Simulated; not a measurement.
## Run report: CH4NSi, single-point calculation

The run: single-point calculation of CH4NSi, multiplicity 2. Method and program: UKS PBE0-D4/def2-TZVPP.

The geometry is a minimum found at another level. The geometry comes from this level: PBE0-D4/def2-TZVP.

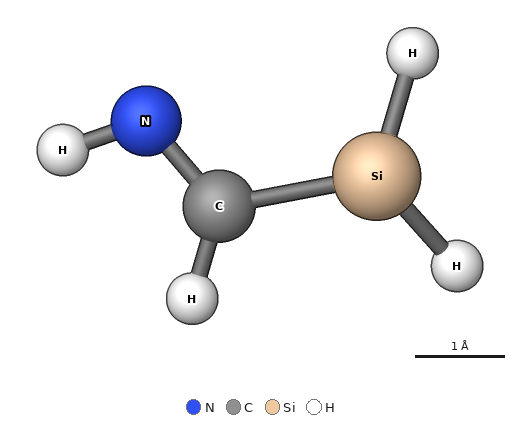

**Figure 1.** The structure (ball-and-stick view, seen on its broad side). Bond lengths as drawn: C–H 1.10 Å, C–N 1.28 Å, C–Si 1.86 Å, H–N 1.02 Å and H–Si 1.48 to 1.49 Å.

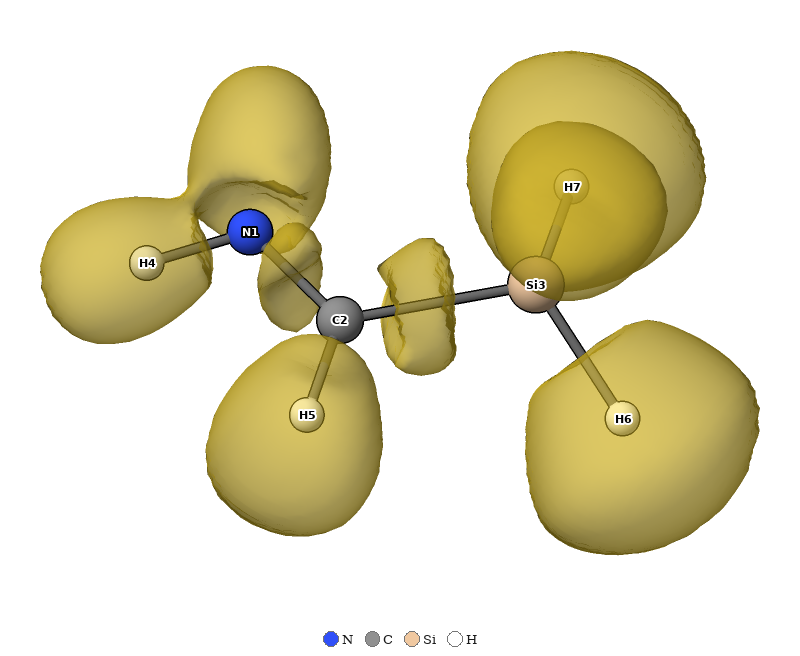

**Figure 2.** Isosurface of the electron localisation function at 0.8 (yellow), seen at a tilt. Only the valence region is drawn (cores and ρ < 0.01 e/Å³ removed). Values along some short contacts: C–N (1.28 Å): the ELF peaks at about 0.90 between the atoms; a double or triple bond. C–Si (1.86 Å): the ELF peaks at about 0.95 between the atoms (localised, shared-pair bonding).

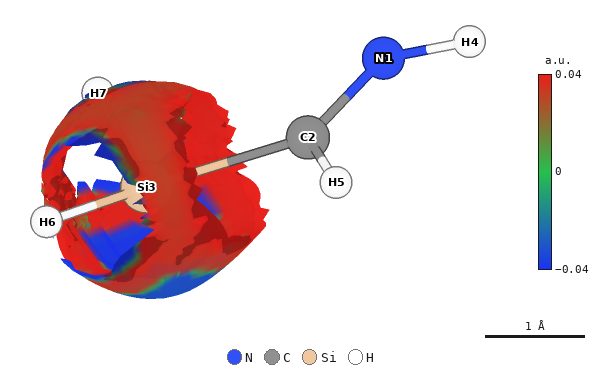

**Figure 3.** Non-covalent interaction (NCI) plot: the surface where the reduced density gradient is 0.6, for densities under 0.05 a.u., coloured by sign(λ₂)ρ; seen at an oblique angle.

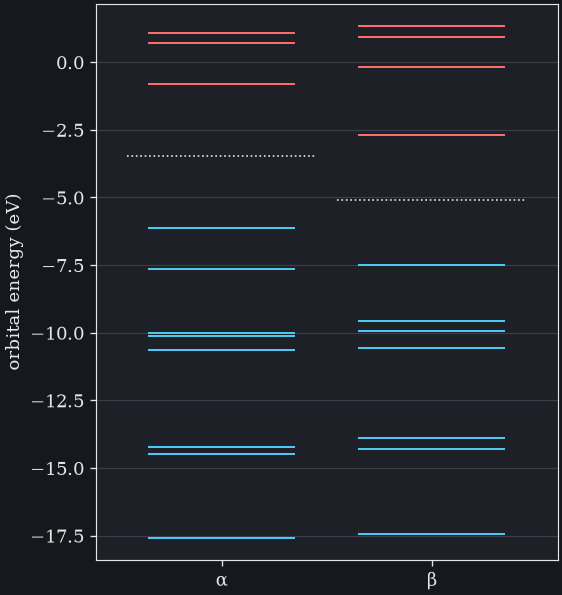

**Figure 4.** Orbital energies near the frontier for α and β spins; the dotted line parts filled from empty levels, and levels within 0.02 eV of each other stand side by side. α: highest filled −6.14 eV, lowest empty −0.83 eV, 5.31 eV apart; β: highest filled −7.48 eV, lowest empty −2.70 eV, 4.78 eV apart.

The input and output of the run follow.

### Input file
```yaml
crystal:
  periodic: [false, false, false]
  atoms:
    - {symbol: N, position_ang: [-0.277869, -1.506056, 0.056474]}
    - {symbol: C, position_ang: [-0.275447, -0.327651, -0.431154]}
    - {symbol: Si, position_ang: [0.820555, 0.979919, 0.315870]}
    - {symbol: H, position_ang: [-0.901859, -2.125806, -0.463852]}
    - {symbol: H, position_ang: [-0.866484, -0.053939, -1.318396]}
    - {symbol: H, position_ang: [0.278519, 2.351412, 0.130044]}
    - {symbol: H, position_ang: [1.222586, 0.682130, 1.711014]}
basis:
  gaussian: {orbitals: def2-TZVPP}
magnetization: {spin_polarized: true, initial_magnetization: 1}
hamiltonian: {xc: pbe0, dispersion: d4}
output: {orbitals: {seedname: orbitals}}
```

Launch command:
```bash
dft run in.yaml --threads 2 --pin off --events-out ev --progress --plain --max-ram 4352MiB
```

### What the program printed
```
Functional definition: PBE0
  name "PBE0"
  cite "Adamo & Barone, J. Chem. Phys. 110, 6158 (1999) doi:10.1063/1.478522"
  cite "Perdew, Burke & Ernzerhof, Phys. Rev. Lett. 77, 3865 (1996) doi:10.1103/PhysRevLett.77.3865"
  parent pbe
  parameter a = 0.25
  parameter kappa = 0.804
  parameter beta = 0.06672455060314922
  exchange = (1 - a)*pbe_x(kappa = kappa, mu = beta*pi^2/3) + a*exact_x
  correlation = pbe_c(beta = beta)
862 factors; their error is unknown
mean field evaluation 1: about -10452.1407 eV, gradient 4.4e1 eV
mean field evaluation 2: about -10376.9619 eV, gradient 1.1e2 eV
mean field evaluation 4: about -10461.3335 eV, gradient 1.4e1 eV
mean field evaluation 8: about -10462.2556 eV, gradient 8.8e-2 eV
mean field evaluation 16: about -10462.2750 eV, gradient 7.6e-4 eV
mean field -10462.27502955 eV, -384.4815157512 hartree, gradient 3.5e-5 eV, S^2 0.761691; 0 other end points of the search recorded, 0 dependent functions left out
reference -10462.27505848 eV, -384.4815168142 hartree; 16, 15 occupied and 144, 145 virtual orbitals, 862 factors
Total energy: -10462.37307586 eV, -384.4851188866 hartree
```

### Results in brief

- outcome: converged
- total energy: −10462.3731 eV
- mean-field energy: −10462.2751 eV
- dispersion energy: −0.0980 eV
- ⟨S²⟩: 0.762
- SCF solution under orbital rotations: stable
- HOMO (either spin): −6.14 eV
- LUMO (either spin): −2.70 eV
- hardware: 2 threads of Arm Neoverse V1, 23 GiB of memory available, shared host
- wall time: 4.3 s (CPU time 7.6 s)
- peak memory: 0.32 GiB
